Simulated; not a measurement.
**CH₅GeNO₂: trial inputs and their diagnosis**

3 inputs were typed for CH₅GeNO₂. Each is run as it stands; the log then has to tell whether the result can be used.

Method: the settings change from run to run; program: unnamed code, Gaussian basis.

## 1. The geometry

An earlier PBE0-D4 in a triple-zeta def2 set relaxation fixed the geometry.

SMILES `O=C[NH][GeH2][OH]`, 10 atoms, charge 0, spin multiplicity 1.

Atoms are counted from 1 here; the program's logs count them from 0.

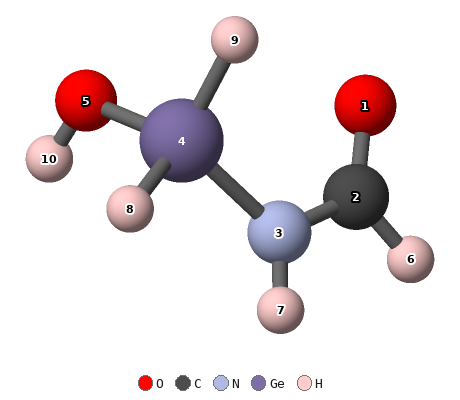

The structure; oxygen red, carbon dark grey, nitrogen light blue, germanium purple, hydrogen pink; atoms are numbered from 1 in the order of the file.

## 2. Input 1

File in.yaml:

```yaml
crystal:
  periodic: [false, false, false]
  atoms:
    - {symbol: O, position_ang: [-2.183119, 1.250915, 3.888897]}
    - {symbol: C, position_ang: [0.666570, 0.727989, 3.675315]}
    - {symbol: N, position_ang: [1.497676, -0.531942, 1.122275]}
    - {symbol: Ge, position_ang: [-1.046512, -1.820152, -2.032727]}
    - {symbol: O, position_ang: [-2.022861, 1.411034, -4.197911]}
    - {symbol: H, position_ang: [1.848510, 1.624024, 5.704768]}
    - {symbol: H, position_ang: [3.579282, -0.643815, 1.069771]}
    - {symbol: H, position_ang: [1.405573, -3.520256, -4.096156]}
    - {symbol: H, position_ang: [-3.307484, -3.454962, -0.838142]}
    - {symbol: H, position_ang: [-0.579751, 3.009775, -4.582668]}
basis:
  gaussian: {orbitals: def2-mTZVP}
hamiltonian: {xc: {name: B2PLYP}}
```

On the command line:

```sh
$ dft run in.yaml --threads 4 --pin off --events-out ev --progress --plain --max-ram 10444MiB
```

The log of the run (excerpt; [...] marks lines left out):

```text
Functional definition: B2PLYP
  name "B2PLYP"
  cite "Grimme, J. Chem. Phys. 124, 034108 (2006) doi:10.1063/1.2148954"
  cite "Becke, Phys. Rev. A 38, 3098 (1988) doi:10.1103/PhysRevA.38.3098"
  cite "Lee, Yang & Parr, Phys. Rev. B 37, 785 (1988) doi:10.1103/PhysRevB.37.785"
[...]
1269 factors; integrals over basis functions are off by at most 3.6e-4 eV
[...]
mean field -63151.07439895 eV, -2320.7591788258 hartree, gradient 1.9e-6 eV, S^2 0.000000; 14 other end points of the search recorded, 0 dependent functions left out; unrestricted orbitals would lower it
13 core orbitals not correlated: weight in the atoms' cores, before any rotation towards them, 1.000 or more for the frozen orbitals, at most 0.000 for the correlated occupied ones
reference -63151.07473366 eV, -2320.7591911261 hartree; 20, 20 occupied and 104, 104 virtual orbitals, 1269 factors
second order -42.43763573 eV of doubles, -0.00000000 eV of singles
Total energy: -63162.53289531 eV, -2321.1802708000 hartree
```

It took 14 s on 4 threads of Intel Xeon 6975P-C, shared host.

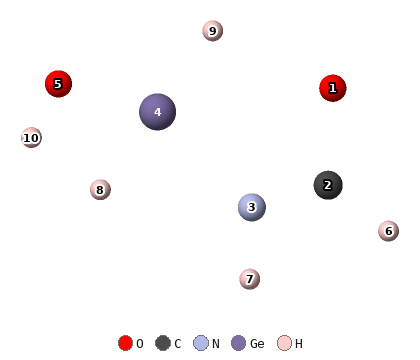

The geometry of this input.

Diagnosis: It ended without an error, which proves nothing about the input. The geometry is stretched to more than twice its size. The shortest distance is 2.09 Å (N3–H7), against 0.96 Å in the relaxed molecule. Its coordinates are also moved off the relaxed structure (shortest distance 2.09 Å, against 0.96 Å), and have to be restored too. Its energy is no property of the relaxed molecule. Fix: use the relaxed coordinates.

## 3. Input 2

File in.yaml:

```yaml
crystal:
  periodic: [false, false, false]
  atoms:
    - {symbol: O, position_ang: [-0.992622, 0.644709, 1.807339]}
    - {symbol: C, position_ang: [0.186997, 0.435600, 1.656855]}
    - {symbol: N, position_ang: [0.722172, -0.109645, 0.534603]}
    - {symbol: Ge, position_ang: [-0.351278, -0.645912, -0.889136]}
    - {symbol: O, position_ang: [-0.931698, 0.754101, -1.801311]}
    - {symbol: H, position_ang: [0.934339, 0.675231, 2.437935]}
    - {symbol: H, position_ang: [1.719672, -0.254936, 0.532681]}
    - {symbol: H, position_ang: [0.611697, -1.486978, -1.747002]}
    - {symbol: H, position_ang: [-1.593742, -1.373466, -0.398453]}
    - {symbol: H, position_ang: [-0.222437, 1.310098, -2.130709]}
basis:
  gaussian: {orbitals: pcseg-2, final_grid: {core_spheres: 1, valence_spheres: 1, degree: 3}}
hamiltonian: {xc: {name: wB97M-V}}
accuracy: high
output: {forces: true}
```

Same command.

The log of the run (excerpt; [...] marks lines left out):

```text
Functional definition: wB97M-V
  name "wB97M-V"
  cite "Mardirossian & Head-Gordon, J. Chem. Phys. 144, 214110 (2016) doi:10.1063/1.4952647"
  cite "Becke, J. Chem. Phys. 107, 8554 (1997) doi:10.1063/1.475007"
  cite "Vydrov & Van Voorhis, J. Chem. Phys. 133, 244103 (2010) doi:10.1063/1.3521275"
  # Of w^i u^j: cxij and so on, Table III.
[...]
  gx(w, u) = 1 - cx + cx01*u + cx10*w
  gss(w, u) = css00 + css04*u^4 + css10*w + css20*w^2 + css43*w^4*u^3
  gos(w, u) = cos00 + cos10*w + (cos20 + cos21*u)*w^2 + (cos60 + cos61*u)*w^6
[...]
      + integral(e_c_pw_mod_opposite_spin*gos(b97_w_opposite, b97_u_opposite)) + vv10(b, c)
4136 factors; integrals over basis functions are off by at most 2.2e-8 eV
492 factors; integrals over basis functions are off by at most 1.9e-9 eV
[...]
Atom 0 at    -0.992622     0.644709     1.807339 Å, force    41.430179   -11.910675    -6.376397 eV/Å
Atom 1 at     0.186997     0.435600     1.656855 Å, force   -19.401918     8.098420    -6.159358 eV/Å
Atom 2 at     0.722172    -0.109645     0.534603 Å, force    -5.144001     6.559496    13.885647 eV/Å
Atom 3 at    -0.351278    -0.645912    -0.889136 Å, force    -7.561234    -1.977985     1.241892 eV/Å
Atom 4 at    -0.931698     0.754101    -1.801311 Å, force    14.832277     8.731399    -5.508121 eV/Å
Atom 5 at     0.934339     0.675231     2.437935 Å, force    -8.177180    -1.386646    -3.539402 eV/Å
Atom 6 at     1.719672    -0.254936     0.532681 Å, force    -9.687890    -1.101410     0.047290 eV/Å
Atom 7 at     0.611697    -1.486978    -1.747002 Å, force    -1.213517    -0.967013     2.237255 eV/Å
Atom 8 at    -1.593742    -1.373466    -0.398453 Å, force     8.230752     2.400436    -3.624554 eV/Å
Atom 9 at    -0.222437     1.310098    -2.130709 Å, force   -13.307468    -8.446023     7.795748 eV/Å
Dipole moment:     1.190333    -0.168321    -0.283223 e Å
```

It took 52 s on 4 threads of Intel Xeon 6975P-C, shared host; peak memory 1.9 GiB.

What is wrong: It ended without an error, which proves nothing about the input. The integration grid is far too coarse. Its energy carries the error of the grid. Fix: drop final_grid and take the default grid.

## 4. Input 3

File in.yaml:

```yaml
crystal:
  periodic: [true, true, true]
  atoms:
    - {symbol: O, position_ang: [-1.240777, 0.805887, 2.259173]}
    - {symbol: C, position_ang: [0.233746, 0.544500, 2.071069]}
    - {symbol: N, position_ang: [0.902715, -0.137056, 0.668254]}
    - {symbol: Ge, position_ang: [-0.439097, -0.807390, -1.111420]}
    - {symbol: O, position_ang: [-1.164622, 0.942626, -2.251638]}
    - {symbol: H, position_ang: [1.167924, 0.844039, 3.047418]}
    - {symbol: H, position_ang: [2.149590, -0.318670, 0.665851]}
    - {symbol: H, position_ang: [0.764621, -1.858722, -2.183753]}
    - {symbol: H, position_ang: [-1.992178, -1.716832, -0.498066]}
    - {symbol: H, position_ang: [-0.278047, 1.637623, -2.663387]}
basis:
  gaussian: {orbitals: x2c-TZVPPall}
hamiltonian: {xc: {name: B3LYP}, dispersion: d4}
accuracy: high
```

The command is unchanged.

The log of the run:

```text
Error: YAML parse error: error: line 2 column 3: crystal: missing field `lattice` (a structure is typed as `lattice` and `atoms`, a molecule's as `atoms` in Å alone, or read from a run's directory, `checkpoint`)
 --> <input>:2:3
  |
1 | crystal:
2 |   periodic: [true, true, true]
  |   ^ crystal: missing field `lattice` (a structure is typed as `lattice` and `atoms`, a molecule's as `atoms` in Å alone, or read from a run's directory, `checkpoint`)
3 |   atoms:
4 |     - {symbol: O, position_ang: [-1.240777, 0.805887, 2.259173]}
  |
```

Wall time 0.05 s (4 threads of Intel Xeon 6975P-C, shared host).

**Diagnosis.** Refused before any calculation. The molecule is marked periodic without a cell. Its coordinates are also moved off the relaxed structure (shortest distance 1.20 Å, against 0.96 Å), and have to be restored too. To mend it, set periodic to false, or give a lattice.

## 5. How the tries ended

```csv
input,level,ended,cause,time
1,B2PLYP/def2-mTZVP,converged,the geometry is stretched to more than twice its size,14 s
2,wB97M-V/pcseg-2,converged,the integration grid is far too coarse,52 s
3,B3LYP/x2c-TZVPPall,refused,the molecule is marked periodic without a cell,0.05 s
```

2 converged, 1 refused. A refusal costs next to no computing time. The dangerous case is the input that converges on a wrong geometry, charge, spin, basis or grid: often only a look at the input shows it.
